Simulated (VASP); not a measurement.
**Dielectric calculation of MgO**

The run: dielectric calculation of MgO (P-6m2, 2 atoms in the cell). Method and program: Kohn-Sham DFT of a periodic cell, PBE, VASP PAW PBE potentials, recommended, no spin polarisation (VASP 6.6.1).

The structure derives from a Materials Project entry. It belongs to a series of runs on one base structure; here: grid = ENCUT=300 k=4x4x4 EDIFF=1e-08 PREC=Accurate LREAL=False SIGMA=0.01.

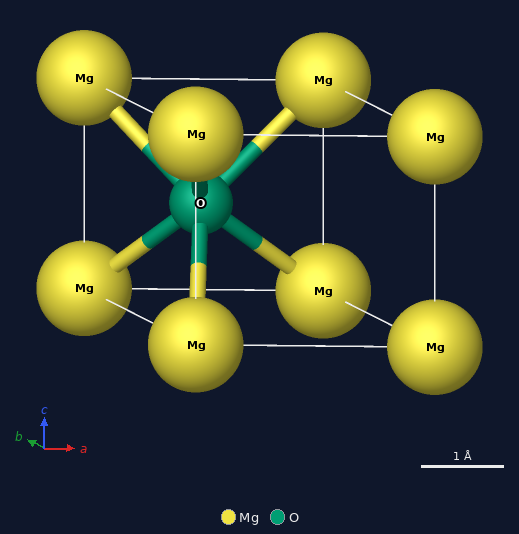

The input geometry (ball-and-stick view of the cell of the calculation, seen slightly off an axis).

INCAR:
```
SYSTEM = MgO
ALGO = Normal
EDIFF = 1E-8
ENCUT = 300
GGA = PE
ISIF = 2
ISMEAR = 0
LASPH = .True.
LCHARG = .False.
LEPSILON = .True.
LREAL = .False.
LWAVE = .False.
NELM = 100
PREC = Accurate
SIGMA = 0.01
```

KPOINTS:
```
k-points
0
Gamma
  4 4 4
  0 0 0
```

POSCAR:
```
MgO
1.0
    2.9380209034      0.0000000000      0.0000000000
   -1.4690104517      2.5444007392      0.0000000000
    0.0000000000      0.0000000000      2.6796800000
Mg O
1 1
Direct
    0.0000000000      0.0000000000      0.0000000000
    0.3333333333      0.6666666667      0.5000000000
```

Machine: 1 thread of Intel Xeon (Granite Rapids), 64 GiB of memory available, shared host.

Launch command:
```bash
cat potpaw_PBE.64/Mg/POTCAR potpaw_PBE.64/O/POTCAR > POTCAR
mpirun -np 1 vasp_std > vasp.out
```

OSZICAR:
```
N       E                     dE             d eps       ncg     rms          rms(c)
DAV:   1     0.290095281250E+01    0.29010E+01   -0.37591E+03   232   0.563E+02
DAV:   2    -0.127154027894E+02   -0.15616E+02   -0.15616E+02   240   0.103E+02
DAV:   3    -0.128582485760E+02   -0.14285E+00   -0.14285E+00   304   0.115E+01
DAV:   4    -0.128583219588E+02   -0.73383E-04   -0.73383E-04   256   0.233E-01
DAV:   5    -0.128583219705E+02   -0.11644E-07   -0.11644E-07   280   0.302E-03    0.645E+00
DAV:   6    -0.114689113239E+02    0.13894E+01   -0.76718E+00   208   0.177E+01    0.262E+00
DAV:   7    -0.114139908268E+02    0.54920E-01   -0.35195E-02   208   0.208E+00    0.154E+00
DAV:   8    -0.113888191321E+02    0.25172E-01   -0.29702E-02   208   0.222E+00    0.134E-01
DAV:   9    -0.113888942256E+02   -0.75094E-04   -0.22506E-04   256   0.121E-01    0.906E-02
DAV:  10    -0.113891514838E+02   -0.25726E-03   -0.29523E-04   192   0.153E-01    0.102E-02
[... 65 further cycles ...]
RMM:   9    -0.170197810110E+00   -0.54603E-06   -0.25437E-09   492   0.227E-04    0.766E-06
 Linear response to external field, progress :
  Direction:   3
       N       E                     dE             d eps       ncg     rms          rms(c)
RMM:   1    -0.164087368093E+00   -0.16409E+00   -0.66911E-01   397   0.199E+00
RMM:   2    -0.172918152206E+00   -0.88308E-02   -0.24435E-03   319   0.297E-01    0.644E-01
RMM:   3    -0.171231882348E+00    0.16863E-02   -0.16024E-03   300   0.374E-01    0.379E-01
RMM:   4    -0.181909231791E+00   -0.10677E-01   -0.31563E-03   300   0.513E-01    0.311E-02
RMM:   5    -0.182871346548E+00   -0.96211E-03   -0.44254E-05   333   0.677E-02    0.744E-03
RMM:   6    -0.182879218894E+00   -0.78723E-05   -0.66092E-07   325   0.747E-03    0.245E-03
RMM:   7    -0.182928167077E+00   -0.48948E-04   -0.31872E-07   318   0.497E-03    0.271E-04
RMM:   8    -0.182923370599E+00    0.47965E-05   -0.69098E-09   331   0.835E-04    0.166E-04
RMM:   9    -0.182926617899E+00   -0.32473E-05   -0.21896E-09   315   0.431E-04    0.722E-06
```

Parts of OUTCAR:
```
SYSTEM = MgO
   EDIFF = 1E-8
   ENCUT = 300
   GGA = PE
   ISIF = 2
   ISMEAR = 0
   LASPH = .True.
   LEPSILON = .True.
   LREAL = .False.
   NELM = 100
   PREC = Accurate

 Found     12 irreducible k-points:

 Following reciprocal coordinates:
            Coordinates               Weight
  0.000000  0.000000  0.000000      1.000000
  0.250000  0.000000  0.000000      6.000000
  0.500000  0.000000  0.000000      3.000000
  0.250000  0.250000  0.000000      6.000000
  0.000000  0.000000  0.250000      2.000000
  0.250000  0.000000  0.250000     12.000000
   k-points           NKPTS =     12   k-points in BZ     NKDIM =     12   number of bands    NBANDS=      8
   number of dos      NEDOS =    301   number of ions     NIONS =      2
   total plane-waves  NPLWV =   5184
   dimension x,y,z NGX =    18 NGY =   18 NGZ =   16
   dimension x,y,z NGXF=    36 NGYF=   36 NGZF=   32
   ions per type =               1   1
   NGX,Y,Z   is equivalent  to a cutoff of  10.19, 10.19,  9.93 a.u.
   NGXF,Y,Z  is equivalent  to a cutoff of  20.37, 20.37, 19.85 a.u.
 SYSTEM =  MgO
   PREC   = accura    normal or accurate (medium, high low for compatibility)
   ISTART =      0    job   : 0-new  1-cont  2-samecut
   ICHARG =      2    charge: 1-file 2-atom 10-const
   ISPIN  =      1    spin polarized calculation?
   LNONCOLLINEAR =      F non collinear calculations
   LSORBIT =      F    spin-orbit coupling
   LASPH  =      T    aspherical Exc in radial PAW
   ENCUT  =  300.0 eV  22.05 Ry    4.70 a.u.   4.15  4.15  3.78*2*pi/ulx,y,z
   NELM   =    100;   NELMIN=  2; NELMDL= -5     # of ELM steps
   EDIFF  = 0.1E-07   stopping-criterion for ELM
   LREAL  =      F    real-space projection
   EDIFFG = 0.1E-06   stopping-criterion for IOM
   NSW    =      0    number of steps for IOM
   IBRION =     -1    ionic relax: 0-MD 1-quasi-New 2-CG
   NFREE  =      0    steps in history (QN), initial steepest desc. (CG)
   ISIF   =      2    stress and relaxation
   ISYM   =      2    0-nonsym 1-usesym 2-fastsym
   POTIM  = 0.5000    time-step for ionic-motion
   TEBEG  =    0.0;   TEEND  =   0.0 temperature during run
   PSTRESS=    0.0 pullay stress
   NELECT =       8.0000    total number of electrons
   NUPDOWN=      -1.0000    fix difference up-down
   EMIN   =  10.00;   EMAX   =-10.00  energy-range for DOS
   EFERMI =   0.00;   METHOD = LEGACY
   ISMEAR =     0;   SIGMA  =   0.01  broadening in eV -4-tet -1-fermi 0-gaus
   EFERMI_NEDOS =   21; number of points for ismear=-14 and -15
   IALGO  =     38    algorithm
   IMIX   =      4    mixing-type and parameters
     AMIX     =   0.40;   BMIX     =  1.00
     AMIX_MAG =   1.60;   BMIX_MAG =  1.00
  volume/ion in A,a.u.               =      10.02        67.59
  Fermi-wavevector in a.u.,A,eV,Ry     =   1.205583  2.278221 19.775115  1.453430
  Thomas-Fermi vector in A             =   2.341275
   LORBIT       =      0    0 simple, 1 ext, 2 COOP (PROOUT), +10 PAW based schemes
   GGA     = PE    functional components
   LHFCALC =     F    Hartree Fock is set to
   AEXX    =    0.0000 exact exchange contribution
   IVDW    =     0    specifies the selected vdW correction
   LEPSILON=     T    determine dielectric tensor
   LRPA    =     F    only Hartree local field effects (RPA)
 non-spin polarized calculation
 Gauss-broadening in eV      SIGMA  =   0.01
  energy-cutoff  :      300.00
  volume of cell :       20.03
 maximum number of plane-waves:       248
 NGX is ok and might be reduce to    18
   NGX =  9   NGY =  9   NGZ =  7

--------------------------------------- Ionic step        1  -------------------------------------------

 number of electron       8.0000010 magnetization

 E-fermi :   3.3368     XC(G=0): -10.7248     alpha+bet :-12.2738

 val. band max:        3.2424691730   @ k =   0.0000   0.0000   0.5000
 cond. band min:       6.2510858519   @ k =   0.0000   0.0000   0.0000
 fundamental gap:      3.0086166789
 Fermi energy:         3.3368276963

 k-point     1 :       0.0000    0.0000    0.0000
  band No.  band energies     occupation
      1     -14.2440      2.00000
      2       2.6938      2.00000
      3       2.6938      2.00000
      4       2.8174      2.00000
      5       6.2511      0.00000
      6      15.1982      0.00000
      7      18.8914      0.00000
      8      18.8914      0.00000

 k-point     2 :       0.2500    0.0000    0.0000
  band No.  band energies     occupation
      1     -13.7711      2.00000
      2       0.1045      2.00000
      3       2.3237      2.00000
      4       3.0256      2.00000
      5       8.6536      0.00000
      6      14.3340      0.00000
      7      17.1612      0.00000
      8      20.2150      0.00000

 k-point     3 :       0.5000    0.0000    0.0000
  band No.  band energies     occupation
      1     -13.2278      2.00000
      2      -1.6022      2.00000
      3       1.9790      2.00000
      4       3.2274      2.00000
      5       9.9074      0.00000
      6      13.9230      0.00000
      7      16.3958      0.00000
      8      21.2292      0.00000

 k-point     4 :       0.2500    0.2500    0.0000
  band No.  band energies     occupation
      1     -13.2393      2.00000
      2      -0.9029      2.00000
      3       0.7867      2.00000
      4       3.2373      2.00000
      5      11.0091      0.00000
      6      13.7866      0.00000
      7      16.3004      0.00000
      8      21.3747      0.00000

 k-point     5 :       0.0000    0.0000    0.2500
  band No.  band energies     occupation
      1     -13.7470      2.00000
      2      -0.0461      2.00000
      3       3.0035      2.00000
      4       3.0035      2.00000
      5       8.5897      0.00000
      6      15.0157      0.00000
      7      19.6767      0.00000
      8      19.6767      0.00000

 k-point     6 :       0.2500    0.0000    0.2500
  band No.  band energies     occupation
      1     -13.3483      2.00000
      2       0.1989      2.00000
      3       1.0461      2.00000
      4       2.5541      2.00000
      5      10.0072      0.00000
      6      14.4949      0.00000
      7      17.6679      0.00000
      8      19.9419      0.00000

 [... further k-points ...]

  FORCE on cell =-STRESS in cart. coord.  units (eV):
  Direction    XX          YY          ZZ          XY          YZ          ZX
  --------------------------------------------------------------------------------------
  -------------------------------------------------------------------------------------
  Total       -4.6093306     -4.6093306     -4.6330048     -0.0000000      0.0000000      0.0000000
  in kB     -368.6592301   -368.6592301   -370.5527169     -0.0000000      0.0000000      0.0000000
  external PRESSURE =    -369.2903923 kB  Pullay stress =       0.0000000 kB

 VOLUME and BASIS-vectors are now :
 -----------------------------------------------------------------------------
  energy-cutoff  :      300.00
  volume of cell :       20.03
      direct lattice vectors                 reciprocal lattice vectors
     2.938020903  0.000000000  0.000000000     0.340365175  0.196509926  0.000000000
    -1.469010452  2.544400739  0.000000000     0.000000000  0.393019851  0.000000000
     0.000000000  0.000000000  2.679680000     0.000000000  0.000000000  0.373178887

 POSITION                                       TOTAL-FORCE (eV/Angst)
 -----------------------------------------------------------------------------------
      0.00000      0.00000      0.00000        -0.000000      0.000000      0.000000
     -0.00000      1.69627      1.33984         0.000000     -0.000000      0.000000
 -----------------------------------------------------------------------------------
    total drift:                               -0.000000      0.000000     -0.000000

  FREE ENERGIE OF THE ION-ELECTRON SYSTEM (eV)
  ---------------------------------------------------
  free  energy   TOTEN  =       -11.3891499021 eV

  energy  without entropy=      -11.3891499021  energy(sigma->0) =      -11.38914990

 HEAD OF MICROSCOPIC STATIC DIELECTRIC TENSOR (INDEPENDENT PARTICLE, excluding Hartree and local field effects)
 ------------------------------------------------------
           3.879509     0.000000    -0.000000
           0.000000     3.879509     0.000000
          -0.000000     0.000000     4.124282
 ------------------------------------------------------

 Free energy of the ion-electron system (eV)
  ---------------------------------------------------
  ---------------------------------------------------
  free energy    TOTEN  =        -0.17019775 eV

  energy without entropy =       -0.17019775

------------------------ aborting loop because EDIFF is reached ----------------------------------------

--------------------------------------- Ionic step        2  -------------------------------------------

------------------------ aborting loop because EDIFF is reached ----------------------------------------

--------------------------------------- Ionic step        3  -------------------------------------------

 Free energy of the ion-electron system (eV)
  ---------------------------------------------------
  ---------------------------------------------------
  free energy    TOTEN  =        -0.18292662 eV

  energy without entropy =       -0.18292662

------------------------ aborting loop because EDIFF is reached ----------------------------------------

 PIEZOELECTRIC TENSOR FIELD DIRECTION 3  (e Angst)
 -----------------------------------------------------------------------------
    -0.00017  0.00000  0.00000           (  0.00001  0.00000  0.00000)
     0.00000 -0.00017  0.00000           ( -0.00000  0.00001  0.00000)
     0.00000  0.00000  0.00040           (  0.00000  0.00000 -0.00001)

 PIEZOELECTRIC TENSOR FIELD DIRECTION 3  (C/m^2)
 -----------------------------------------------------------------------------
    -0.00013  0.00000  0.00000
     0.00000 -0.00013  0.00000
     0.00000  0.00000  0.00032

 MACROSCOPIC STATIC DIELECTRIC TENSOR (including local field effects in DFT)
 ------------------------------------------------------
           3.795587    -0.000000     0.000000
           0.000000     3.795587     0.000000
           0.000000     0.000000     4.013958
 ------------------------------------------------------

 PIEZOELECTRIC TENSOR (including local field effects)  for field in x, y, z        (e  Angst)
          XX          YY          ZZ          XY          YZ          ZX
  --------------------------------------------------------------------------------
  x     0.00000    -0.00000     0.00000     0.32684     0.00000     0.00000
  y     0.32684    -0.32684     0.00000     0.00000     0.00000     0.00000
  z     0.00000     0.00000     0.00000     0.00000     0.00000     0.00000

 PIEZOELECTRIC TENSOR (including local field effects)  for field in x, y, z        (C/m^2)
          XX          YY          ZZ          XY          YZ          ZX
  --------------------------------------------------------------------------------
  x     0.00000    -0.00000     0.00000     0.26141     0.00000     0.00000
  y     0.26141    -0.26141     0.00000     0.00000     0.00000     0.00000
  z     0.00000     0.00000     0.00000     0.00000     0.00000     0.00000

 BORN EFFECTIVE CHARGES (including local field effects) (in |e|, cummulative output)
 ---------------------------------------------------------------------------------
 ion    1
    1     2.00368     0.00000     0.00000
    2     0.00000     2.00368     0.00000
    3     0.00000    -0.00000     2.16075
 ion    2
    1    -2.00368     0.00000     0.00000
    2     0.00000    -2.00368     0.00000
    3     0.00000     0.00000    -2.16075
```

CONTCAR:
```
MgO
   1.00000000000000
     2.9380209034000000    0.0000000000000000    0.0000000000000000
    -1.4690104517000000    2.5444007391999999    0.0000000000000000
     0.0000000000000000    0.0000000000000000    2.6796799999999998
  Mg              O
     1     1
Direct
     0.0000000000000000    0.0000000000000000    0.0000000000000000
     0.3333333332999970    0.6666666667000030    0.5000000000000000

  0.00000000E+00  0.00000000E+00  0.00000000E+00
  0.00000000E+00  0.00000000E+00  0.00000000E+00
```

Summary:

- outcome: converged
- space group (tolerance 0.01 Å): P-6m2 (187)
- electrons treated: 8
- Fermi energy of the self-consistent step: 3.337 eV
- gap on the k-point mesh: 3.01 eV
- ε∞ (xx, yy, zz): 3.80, 3.80, 4.01
- wall time: 10 s
- peak memory: 0.12 GiB

Remarks:

Settings chosen away from the usual ones: grid = ENCUT=300 k=4x4x4 EDIFF=1e-08 PREC=Accurate LREAL=False SIGMA=0.01. The settings depart from the standard set-up of this series, which can bear on the numbers.
